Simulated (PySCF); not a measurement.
# CHF2CH2SH: NMR shifts at several levels of theory

How much do the NMR shifts of CHF2CH2SH (`FC(F)CS`) depend on the level of theory, and what does each level cost?

The runs use PySCF 2.14.0, with density-fitted response routines of our own; the level of theory stands in each step. All values are computed, except where a source is named. Atoms are numbered from 0 throughout.

**What was measured.**

G. Saielli, R. Bini, A. Bagno, Computational 19F NMR. 2. Organic compounds, RSC Adv. 2014, ESI (exp. from Berger-Braun-Kalinowski 1994 and Everett 1995) reports: ¹⁹F shift of F0, F2 against CFCl3 (phase not stated) -116.9 ppm.

The results are compared with them further down.

### 1 The molecule as given

9 atoms, charge 0, multiplicity 1; geometry from: MMFF94s.

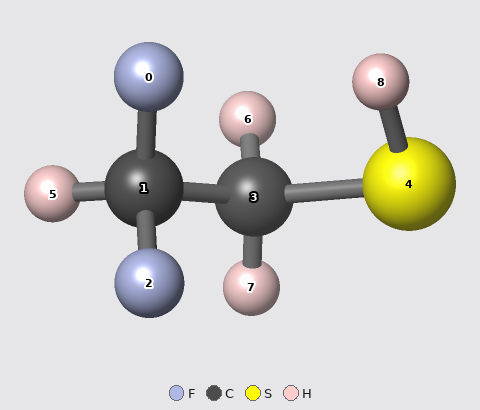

As it starts; fluorine light blue, carbon dark grey, sulfur yellow, hydrogen pink, atoms numbered.

### 2 Geometry optimisation at PBE0-D3(BJ)/def2-SVP

The job: settings as JSON, then the geometry in Å.

```
{"job": {"xc": "PBE0", "basis": "def2-SVP", "d3": "d3bj", "grid": 1, "kind": "geom"}, "charge": 0, "multiplicity": 1}
F     -0.889763     1.213681    -0.727191
C     -0.918394     0.087257     0.029652
F     -1.192185     0.467301     1.301040
C      0.416689    -0.636048    -0.048285
S      1.821024     0.396553     0.494524
H     -1.735980    -0.546381    -0.325058
H      0.612568    -0.933788    -1.082581
H      0.398864    -1.532050     0.578625
H      1.487177     1.483475    -0.220725
```

The run is started by

```console
$ OMP_NUM_THREADS=1 python probes_run.py task.json out
```

One launch serves the whole session: the jobs run in the order shown.

Log:

```text
step   0  E = -675.73999719  max force = 0.015551
step   1  E = -675.74100437  max force = 0.004947
step   2  E = -675.74118784  max force = 0.001269
step   3  E = -675.74122631  max force = 0.000488
step   4  E = -675.74124462  max force = 0.000496
step   5  E = -675.74125460  max force = 0.000391
optimisation converged
```

It took 17 s on 1 thread of Arm Neoverse V1, shared host; peak memory 0.38 GiB.

The steps of the relaxation:

```
step  energy from step 0 (eV)  largest force component (eV/Å)
   0                   0.0000                          0.7997
   1                  -0.0274                          0.2544
   2                  -0.0324                          0.0653
   3                  -0.0334                          0.0251
   4                  -0.0339                          0.0255
   5                  -0.0342                          0.0201
```

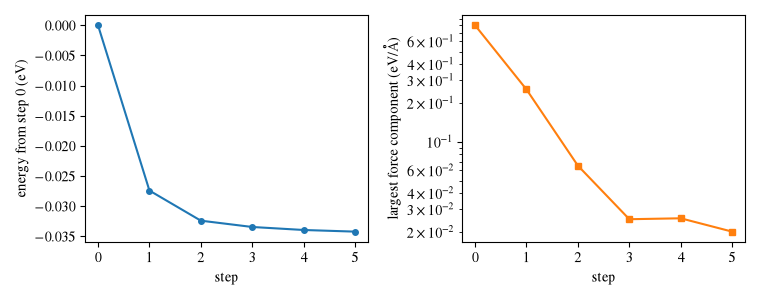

Energy and force, step by step.

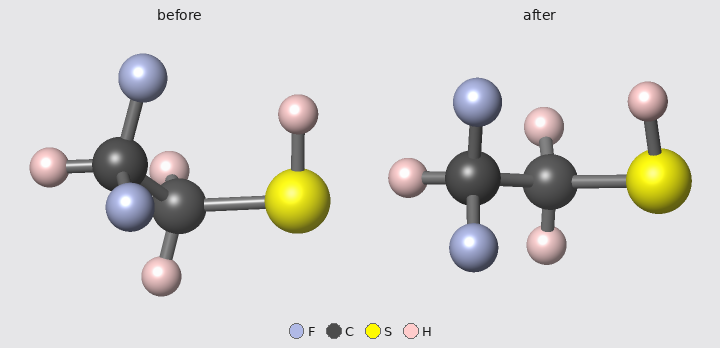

The geometry before (left) and after (right).

Distances of close pairs at the start and the end, largest changes first:

```
 bond  before (Å)  after (Å)  change (Å)
C3–S4       1.826      1.812      -0.014
C1–H5       1.094      1.106      +0.013
C1–C3       1.520      1.510      -0.011
C1–F2       1.355      1.344      -0.011
S4–H8       1.343      1.350      +0.007
C3–H6       1.094      1.101      +0.007
C3–H7       1.094      1.100      +0.006
F0–C1       1.357      1.355      -0.002
```

The end geometry stands in the next job.

```
                         at the end point                value
  point group (found at 0.08 Å tolerance)                   C1
rotational constants (GHz, main isotopes)  6.617, 2.584, 2.344
                        dipole moment (D)                 2.34
```

### 3 Shielding tensors: PBE0/cc-pVDZ

The job: settings as JSON, then the geometry in Å.

```
{"job": {"kind": "nmr", "xc": "PBE0", "basis": "cc-pVDZ", "pop": true}, "charge": 0, "multiplicity": 1}
F     -1.318356     1.019496    -0.221112
C     -0.898674    -0.224080     0.115220
F     -1.092124    -0.384106     1.435821
C      0.555749    -0.393387    -0.252343
S      1.667901     0.778276     0.567367
H     -1.537642    -0.951419    -0.419625
H      0.655871    -0.334440    -1.346836
H      0.884771    -1.395956     0.057605
H      1.082489     1.885626     0.063878
```

With the program's defaults for keys left out, this is: GIAO PBE0/cc-pVDZ NMR shielding, non-relativistic, gas phase.

Log:

```text
coarse grid: 8448 points
cycle   1  E = -675.9975534077  dE =  5.830e-01  |g| = 6.736e-01  |ddm| = 5.044e+00
cycle   2  E = -675.9273296540  dE =  7.022e-02  |g| = 9.540e-01  |ddm| = 2.032e+00
cycle   3  E = -676.0776262011  dE = -1.503e-01  |g| = 5.175e-02  |ddm| = 1.163e+00
cycle   4  E = -676.0781237099  dE = -4.975e-04  |g| = 2.443e-02  |ddm| = 1.322e-01
cycle   5  E = -676.0782724286  dE = -1.487e-04  |g| = 5.580e-03  |ddm| = 4.738e-02
cycle   6  E = -676.0782806770  dE = -8.248e-06  |g| = 1.197e-03  |ddm| = 1.121e-02
final grid: 78864 points
cycle   7  E = -676.0866142652  dE = -1.897e-05  |g| = 8.336e-03  |ddm| = 4.783e-02
cycle   8  E = -676.0866002598  dE =  1.401e-05  |g| = 1.166e-02  |ddm| = 3.119e-02
cycle   9  E = -676.0866307050  dE = -3.045e-05  |g| = 7.015e-04  |ddm| = 1.719e-02
cycle  10  E = -676.0866308118  dE = -1.069e-07  |g| = 1.727e-04  |ddm| = 1.641e-03
cycle  11  E = -676.0866308176  dE = -5.809e-09  |g| = 3.637e-05  |ddm| = 2.915e-04
cycle  12  E = -676.0866308180  dE = -3.140e-10  |g| = 1.459e-05  |ddm| = 7.184e-05
converged SCF energy = -676.0866308180

GIAO shielding tensors (ppm)
atom      isotropic    diamagn.    paramagn.     s11        s22        s33       span
  0 F      332.832     471.683    -138.852    234.703    343.429    420.363    185.659
  1 C       86.185     241.757    -155.572     65.155     87.409    105.991     40.836
  2 F      327.799     470.207    -142.409    233.937    335.935    413.524    179.588
  3 C      162.429     248.927     -86.498    145.317    159.845    182.125     36.808
  4 S      696.794    1055.344    -358.549    581.900    640.456    868.027    286.126
  5 H       25.705      28.679      -2.974     23.147     23.848     30.118      6.971
  6 H       28.683      30.393      -1.710     23.152     27.435     35.462     12.310
  7 H       29.236      29.921      -0.685     24.689     27.423     35.596     10.907
  8 H       29.719      29.948      -0.228     21.775     28.561     38.821     17.046
```

Wall time 5.9 s (1 thread of Arm Neoverse V1, shared host); peak memory 0.5 GiB.

Shifts follow as δ = σ(reference) − σ, with reference shieldings (ppm) from runs at the same level and on the same kind of geometry: ¹H TMS 31.29, ¹³C TMS 196.8, ¹⁹F CFCl3 200.9, ³³S CS2 549. The references are single molecules in the gas phase, so shifts against H2O, NH3, PH3, H3PO4 or CFCl3 are not on the usual liquid scales and can be off by tens of ppm. Atoms listed in one row are averaged.

```
 atoms                          environment  σ (ppm)  δ (ppm)  measured
    C1                 sp3 CH bonded to 2 F     86.2    110.6         –
    C3                  sp3 CH2 bonded to S    162.4     34.3         –
    H5  hydrogen on an sp3 CH bonded to 2 F    25.70     5.59         –
H6, H7   hydrogen on an sp3 CH2 bonded to S    28.96     2.33         –
    H8           hydrogen on a thiol sulfur    29.72     1.57         –
F0, F2              fluorine of a CF2 group    330.3   -129.4    -116.9
    S4                         thiol sulfur      697     -148         –
```

Measured values: G. Saielli, R. Bini, A. Bagno, Computational 19F NMR. 2. Organic compounds, RSC Adv. 2014, ESI (exp. from Berger-Braun-Kalinowski 1994 and Everett 1995), against CFCl3.

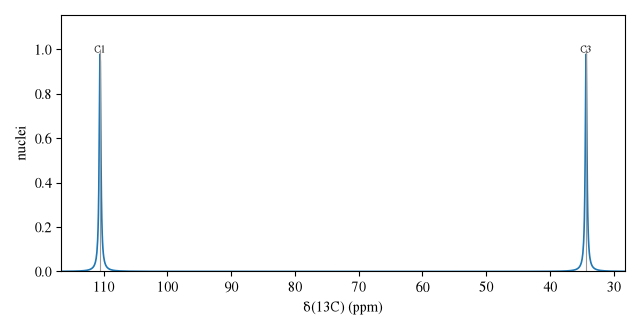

¹³C lines at the computed shifts, without couplings. Lines are broadened to a width of 0.30 ppm (Lorentzian).

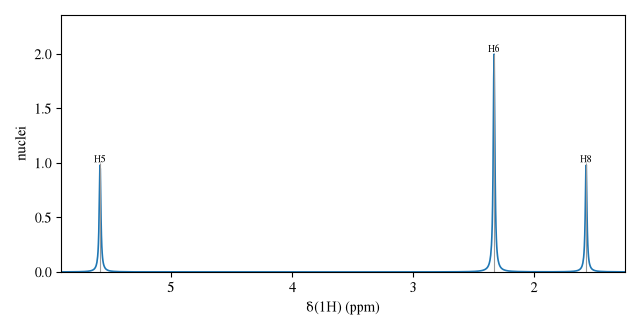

¹H lines at the computed shifts, without couplings. Lines are broadened to a width of 0.02 ppm (Lorentzian).

The run also stored atomic charges by several schemes (e):

```
 atoms  Mulliken    IAO  Hirshfeld  ESP fit
F0, F2     -0.20  -0.29      -0.09    -0.20
    C1      0.39   0.45       0.14     0.39
    C3     -0.21  -0.38      -0.09    -0.34
    S4     -0.09  -0.05      -0.06    -0.24
```

ESP fit charges:

```
atom  value (e)
  F0      -0.19
  C1       0.39
  F2      -0.21
  C3      -0.34
  S4      -0.24
  H5       0.05
  H6       0.12
  H7       0.21
  H8       0.20
```

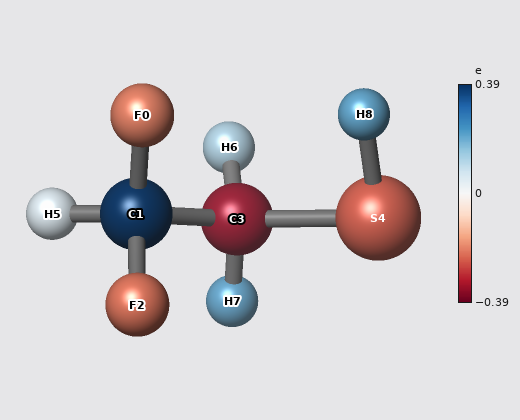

ESP fit charges, as colours on the atoms.

Mayer bond orders: F0–C1 1.09, C1–F2 1.12, C1–C3 1.02, C3–S4 1.06.

### 4 NMR shieldings: PBE0/cc-pVTZ

Same as in step 3 but for these lines:

```diff
@@ -1,2 +1,2 @@
-{"job": {"kind": "nmr", "xc": "PBE0", "basis": "cc-pVDZ", "pop": true}, "charge": 0, "multiplicity": 1}
+{"job": {"kind": "nmr", "xc": "PBE0", "basis": "cc-pVTZ", "pop": true}, "charge": 0, "multiplicity": 1}
 F     -1.318356     1.019496    -0.221112
```

Level: GIAO PBE0/cc-pVTZ NMR shielding, non-relativistic, gas phase.

Log:

```text
coarse grid: 8448 points
cycle   1  E = -676.1167431323  dE =  5.492e-01  |g| = 6.688e-01  |ddm| = 5.309e+00
cycle   2  E = -676.0465379249  dE =  7.021e-02  |g| = 9.853e-01  |ddm| = 1.766e+00
cycle   3  E = -676.1901999054  dE = -1.437e-01  |g| = 5.207e-02  |ddm| = 1.012e+00
cycle   4  E = -676.1906051739  dE = -4.053e-04  |g| = 2.924e-02  |ddm| = 1.245e-01
cycle   5  E = -676.1907992532  dE = -1.941e-04  |g| = 5.993e-03  |ddm| = 4.853e-02
cycle   6  E = -676.1908080975  dE = -8.844e-06  |g| = 1.616e-03  |ddm| = 9.898e-03
final grid: 78864 points
cycle   7  E = -676.1956844605  dE = -5.411e-05  |g| = 9.275e-03  |ddm| = 6.683e-02
cycle   8  E = -676.1956686840  dE =  1.578e-05  |g| = 1.259e-02  |ddm| = 2.863e-02
cycle   9  E = -676.1957026510  dE = -3.397e-05  |g| = 1.089e-03  |ddm| = 1.650e-02
cycle  10  E = -676.1957028399  dE = -1.889e-07  |g| = 2.793e-04  |ddm| = 1.510e-03
cycle  11  E = -676.1957028540  dE = -1.403e-08  |g| = 6.061e-05  |ddm| = 4.231e-04
cycle  12  E = -676.1957028547  dE = -7.740e-10  |g| = 2.091e-05  |ddm| = 1.046e-04
converged SCF energy = -676.1957028547

GIAO shielding tensors (ppm)
atom      isotropic    diamagn.    paramagn.     s11        s22        s33       span
  0 F      317.509     471.013    -153.503    208.503    332.054    411.970    203.467
  1 C       72.103     235.996    -163.894     50.896     73.123     92.289     41.393
  2 F      315.610     469.251    -153.642    207.930    327.022    411.877    203.947
  3 C      153.276     245.918     -92.642    137.334    150.094    172.400     35.065
  4 S      670.260    1055.228    -384.969    543.227    609.188    858.363    315.136
  5 H       25.414      28.642      -3.228     22.979     23.698     29.566      6.587
  6 H       28.320      29.865      -1.545     22.523     27.228     35.210     12.688
  7 H       28.977      29.590      -0.613     24.289     27.205     35.437     11.148
  8 H       29.407      30.065      -0.657     21.739     28.120     38.363     16.624
```

Run time: 17 s. Hardware: 1 thread of Arm Neoverse V1, shared host; peak memory 0.84 GiB.

In short: δ C1 115.2, C3 34.0, F0 -134.0, S4 -145, H5 5.88, H6 2.64 ppm (means over like atoms).

### 5 Nuclear shieldings: PBE0/aug-cc-pVDZ

Same as in step 4 but for these lines:

```diff
@@ -1,2 +1,2 @@
-{"job": {"kind": "nmr", "xc": "PBE0", "basis": "cc-pVTZ", "pop": true}, "charge": 0, "multiplicity": 1}
+{"job": {"kind": "nmr", "xc": "PBE0", "basis": "aug-cc-pVDZ", "pop": true}, "charge": 0, "multiplicity": 1}
 F     -1.318356     1.019496    -0.221112
```

With the program's defaults for keys left out, this is: GIAO PBE0/aug-cc-pVDZ NMR shielding, non-relativistic, gas phase.

Log:

```text
coarse grid: 8448 points
cycle   1  E = -676.0392484302  dE =  5.751e-01  |g| = 6.042e-01  |ddm| = 5.521e+00
cycle   2  E = -675.9784963083  dE =  6.075e-02  |g| = 8.780e-01  |ddm| = 1.826e+00
cycle   3  E = -676.1057520810  dE = -1.273e-01  |g| = 5.179e-02  |ddm| = 1.044e+00
cycle   4  E = -676.1062119888  dE = -4.599e-04  |g| = 2.363e-02  |ddm| = 1.280e-01
cycle   5  E = -676.1063462699  dE = -1.343e-04  |g| = 5.221e-03  |ddm| = 4.772e-02
cycle   6  E = -676.1063534971  dE = -7.227e-06  |g| = 1.347e-03  |ddm| = 9.988e-03
final grid: 78864 points
cycle   7  E = -676.1146910183  dE = -2.177e-05  |g| = 8.637e-03  |ddm| = 9.837e-02
cycle   8  E = -676.1146749174  dE =  1.610e-05  |g| = 1.221e-02  |ddm| = 3.518e-02
cycle   9  E = -676.1147088295  dE = -3.391e-05  |g| = 7.965e-04  |ddm| = 1.873e-02
cycle  10  E = -676.1147089561  dE = -1.266e-07  |g| = 2.109e-04  |ddm| = 1.676e-03
cycle  11  E = -676.1147089644  dE = -8.332e-09  |g| = 4.382e-05  |ddm| = 3.328e-04
cycle  12  E = -676.1147089649  dE = -4.659e-10  |g| = 1.777e-05  |ddm| = 9.225e-05
converged SCF energy = -676.1147089649

GIAO shielding tensors (ppm)
atom      isotropic    diamagn.    paramagn.     s11        s22        s33       span
  0 F      325.426     469.449    -144.023    220.237    337.607    418.434    198.197
  1 C       85.475     217.572    -132.096     64.296     86.752    105.377     41.081
  2 F      325.904     470.128    -144.224    220.907    337.228    419.577    198.670
  3 C      160.795     234.488     -73.694    143.819    159.730    178.836     35.017
  4 S      701.604    1048.779    -347.176    585.016    643.041    876.754    291.738
  5 H       25.378      30.088      -4.711     22.899     23.692     29.542      6.642
  6 H       28.319      31.080      -2.762     22.560     27.189     35.208     12.648
  7 H       28.973      30.520      -1.547     24.273     27.232     35.416     11.143
  8 H       29.575      26.024       3.551     21.826     28.542     38.358     16.532
```

Wall time 12 s (1 thread of Arm Neoverse V1, shared host); peak memory 0.76 GiB.

Key values: δ C1 109.6, C3 34.3, F0 -131.5, S4 -144, H5 6.02, H6 2.75 ppm (means over like atoms).

### 6 Nuclear shieldings: PBE0/IGLO-III

Same as in step 5 but for these lines:

```diff
@@ -1,2 +1,2 @@
-{"job": {"kind": "nmr", "xc": "PBE0", "basis": "aug-cc-pVDZ", "pop": true}, "charge": 0, "multiplicity": 1}
+{"job": {"kind": "nmr", "xc": "PBE0", "basis": "IGLO-III", "pop": true}, "charge": 0, "multiplicity": 1}
 F     -1.318356     1.019496    -0.221112
```

Method: GIAO PBE0/IGLO-III NMR shielding, non-relativistic, gas phase.

Log:

```text
coarse grid: 8448 points
cycle   1  E = -676.1233408650  dE =  5.209e-01  |g| = 6.825e-01  |ddm| = 2.150e+00
cycle   2  E = -676.0503930157  dE =  7.295e-02  |g| = 9.971e-01  |ddm| = 7.890e-01
cycle   3  E = -676.1971502931  dE = -1.468e-01  |g| = 5.913e-02  |ddm| = 3.872e-01
cycle   4  E = -676.1975886993  dE = -4.384e-04  |g| = 3.229e-02  |ddm| = 7.670e-02
cycle   5  E = -676.1978179053  dE = -2.292e-04  |g| = 6.138e-03  |ddm| = 2.674e-02
cycle   6  E = -676.1978258884  dE = -7.983e-06  |g| = 2.226e-03  |ddm| = 6.586e-03
final grid: 78864 points
cycle   7  E = -676.2073415963  dE = -7.859e-05  |g| = 1.003e-02  |ddm| = 4.473e-02
cycle   8  E = -676.2073260785  dE =  1.552e-05  |g| = 1.274e-02  |ddm| = 1.538e-02
cycle   9  E = -676.2073596589  dE = -3.358e-05  |g| = 1.451e-03  |ddm| = 8.484e-03
cycle  10  E = -676.2073599672  dE = -3.083e-07  |g| = 3.651e-04  |ddm| = 1.030e-03
cycle  11  E = -676.2073599878  dE = -2.055e-08  |g| = 9.720e-05  |ddm| = 3.477e-04
cycle  12  E = -676.2073599896  dE = -1.820e-09  |g| = 2.551e-05  |ddm| = 7.279e-05
cycle  13  E = -676.2073599897  dE = -1.362e-10  |g| = 3.640e-06  |ddm| = 2.832e-05
converged SCF energy = -676.2073599897

GIAO shielding tensors (ppm)
atom      isotropic    diamagn.    paramagn.     s11        s22        s33       span
  0 F      313.393     465.583    -152.191    201.080    326.838    412.260    211.180
  1 C       66.281     245.543    -179.262     44.595     67.753     86.495     41.900
  2 F      313.538     463.322    -149.784    201.167    325.322    414.125    212.958
  3 C      148.947     249.923    -100.976    132.172    145.643    169.027     36.855
  4 S      653.964    1056.350    -402.386    518.064    588.644    855.183    337.119
  5 H       25.399      28.157      -2.758     22.984     23.711     29.501      6.517
  6 H       28.307      29.859      -1.551     22.454     27.306     35.163     12.709
  7 H       29.007      29.236      -0.228     24.322     27.287     35.412     11.090
  8 H       29.453      30.515      -1.062     21.813     28.253     38.294     16.481
```

It took 19 s on 1 thread of Arm Neoverse V1, shared host; peak memory 0.86 GiB.

In short: δ C1 117.5, C3 34.8, F0 -138.8, S4 -135, H5 5.98, H6 2.72 ppm (means over like atoms).

### 7 Nuclear shieldings: PBE0/pcSseg-0

Same as in step 6 but for these lines:

```diff
@@ -1,2 +1,2 @@
-{"job": {"kind": "nmr", "xc": "PBE0", "basis": "IGLO-III", "pop": true}, "charge": 0, "multiplicity": 1}
+{"job": {"kind": "nmr", "xc": "PBE0", "basis": "pcSseg-0", "pop": true}, "charge": 0, "multiplicity": 1}
 F     -1.318356     1.019496    -0.221112
```

Method: GIAO PBE0/pcSseg-0 NMR shielding, non-relativistic, gas phase.

Log:

```text
coarse grid: 8448 points
cycle   1  E = -674.8831570994  dE =  5.387e-01  |g| = 6.285e-01  |ddm| = 2.946e+00
cycle   2  E = -674.8222470141  dE =  6.091e-02  |g| = 9.163e-01  |ddm| = 1.599e+00
cycle   3  E = -674.9654082678  dE = -1.432e-01  |g| = 3.406e-02  |ddm| = 8.228e-01
cycle   4  E = -674.9656561654  dE = -2.479e-04  |g| = 1.955e-02  |ddm| = 6.927e-02
cycle   5  E = -674.9657471187  dE = -9.095e-05  |g| = 2.834e-03  |ddm| = 2.526e-02
cycle   6  E = -674.9657491769  dE = -2.058e-06  |g| = 1.165e-03  |ddm| = 5.802e-03
final grid: 78864 points
cycle   7  E = -674.9497047345  dE = -1.251e-05  |g| = 5.401e-03  |ddm| = 2.119e-02
cycle   8  E = -674.9497026081  dE =  2.126e-06  |g| = 6.026e-03  |ddm| = 1.499e-02
cycle   9  E = -674.9497120143  dE = -9.406e-06  |g| = 6.893e-04  |ddm| = 8.483e-03
cycle  10  E = -674.9497121003  dE = -8.597e-08  |g| = 8.045e-05  |ddm| = 7.505e-04
cycle  11  E = -674.9497121011  dE = -7.695e-10  |g| = 3.844e-05  |ddm| = 9.808e-05
cycle  12  E = -674.9497121014  dE = -3.066e-10  |g| = 4.706e-06  |ddm| = 3.724e-05
converged SCF energy = -674.9497121014

GIAO shielding tensors (ppm)
atom      isotropic    diamagn.    paramagn.     s11        s22        s33       span
  0 F      335.082     473.830    -138.748    232.009    330.933    442.305    210.296
  1 C       68.578     240.981    -172.403     44.246     68.572     92.915     48.669
  2 F      319.824     472.546    -152.722    227.839    313.477    418.156    190.317
  3 C      158.994     253.057     -94.063    141.867    152.645    182.470     40.604
  4 S      696.328    1052.750    -356.422    591.767    647.176    850.041    258.273
  5 H       26.463      27.136      -0.674     23.524     24.388     31.476      7.953
  6 H       30.047      30.222      -0.175     24.640     28.445     37.055     12.414
  7 H       30.353      30.083       0.270     25.439     28.624     36.996     11.557
  8 H       31.106      28.493       2.613     22.819     30.447     40.053     17.234
```

It took 3.5 s on 1 thread of Arm Neoverse V1, shared host; peak memory 0.52 GiB.

Key values: δ C1 124.9, C3 34.5, F0 -149.1, S4 -181, H5 6.37, H6 2.63 ppm (means over like atoms).

### 8 Comparing the runs: NMR shifts

Shifts (ppm), means over like atoms, with basis size and wall time (the measured row can stand on another reference than the computed rows):

```
             run     C1    C3    H5    H6    H8      F0    S4  functions   time
    PBE0/cc-pVDZ  110.6  34.3  5.59  2.33  1.57  -129.4  -148         94  5.9 s
    PBE0/cc-pVTZ  115.2  34.0  5.88  2.64  1.88  -134.0  -145        210   17 s
PBE0/aug-cc-pVDZ  109.6  34.3  6.02  2.75  1.82  -131.5  -144        155   12 s
   PBE0/IGLO-III  117.5  34.8  5.98  2.72  1.92  -138.8  -135        224   19 s
   PBE0/pcSseg-0  124.9  34.5  6.37  2.63  1.73  -149.1  -181         57  3.5 s
        measured      –     –     –     –     –  -116.9     –          –      –
```

Measured: G. Saielli, R. Bini, A. Bagno, Computational 19F NMR. 2. Organic compounds, RSC Adv. 2014, ESI (exp. from Berger-Braun-Kalinowski 1994 and Everett 1995).

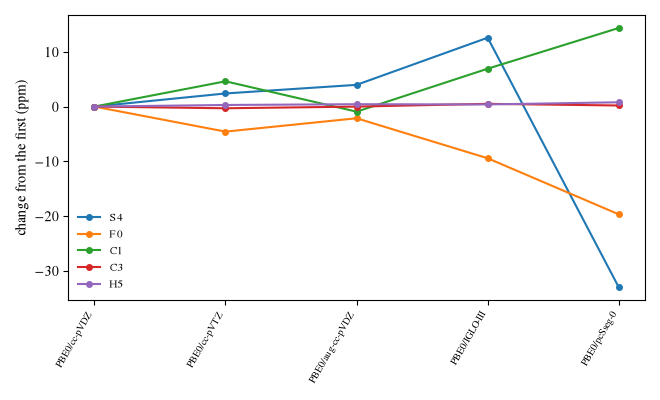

How five of the tabulated atoms move from run to run.

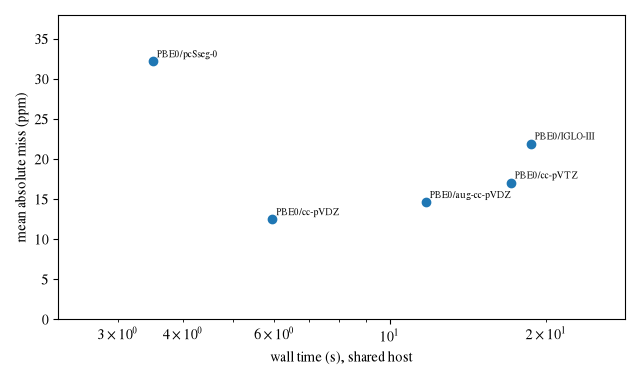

Cost against miss for the one measured ¹⁹F shift.

### 9 Outcome

```
                                                                quantity                    value
                                                             point group                       C1
                                    rotational constants (main isotopes)     6.62, 2.58, 2.34 GHz
                                   ¹³C shifts against TMS (PBE0/cc-pVDZ)          110.6, 34.3 ppm
   ¹H shifts against TMS (PBE0/cc-pVDZ, means over atoms taken as alike)     5.59, 2.33, 1.57 ppm
¹⁹F shifts against CFCl3 (PBE0/cc-pVDZ, means over atoms taken as alike)               -129.4 ppm
                                   ³³S shifts against CS2 (PBE0/cc-pVDZ)                 -148 ppm
                                measured, and computed on the same scale  F0 δ -116.9, -129.4 ppm
                                                range of the shift of S4         -181 to -135 ppm
```

In words: Single values in the summary come from the first run of each kind that ended normally (PBE0/cc-pVDZ), which need not be the best level. The optimisation took 5 steps and gained 0.034 eV; among the close pairs (by a distance rule), C3–S4 changed most, from 1.826 to 1.812 Å. No frequency check was run at this level, so the end point may be a saddle. At PBE0/cc-pVDZ: The largest span, 286 ppm, is at S4, where the paramagnetic term is -359 ppm. The one measured ¹⁹F shift is missed by -12.5 ppm (computed less measured, unscaled). Vibration, temperature and solvent are missing from the calculation, and it holds one conformer, so part of the miss against the measured shifts is not the functional's. Across the 5 runs the shift of S4 moves most, between -181 (PBE0/pcSseg-0) and -135 ppm (PBE0/IGLO-III). For the one measured ¹⁹F shift, PBE0/cc-pVDZ misses least (12.5 ppm, 5.9 s) and PBE0/pcSseg-0 most (32.2 ppm, 3.5 s). One molecule ranks no method: errors cancel, and vibration and temperature are missing from all runs.
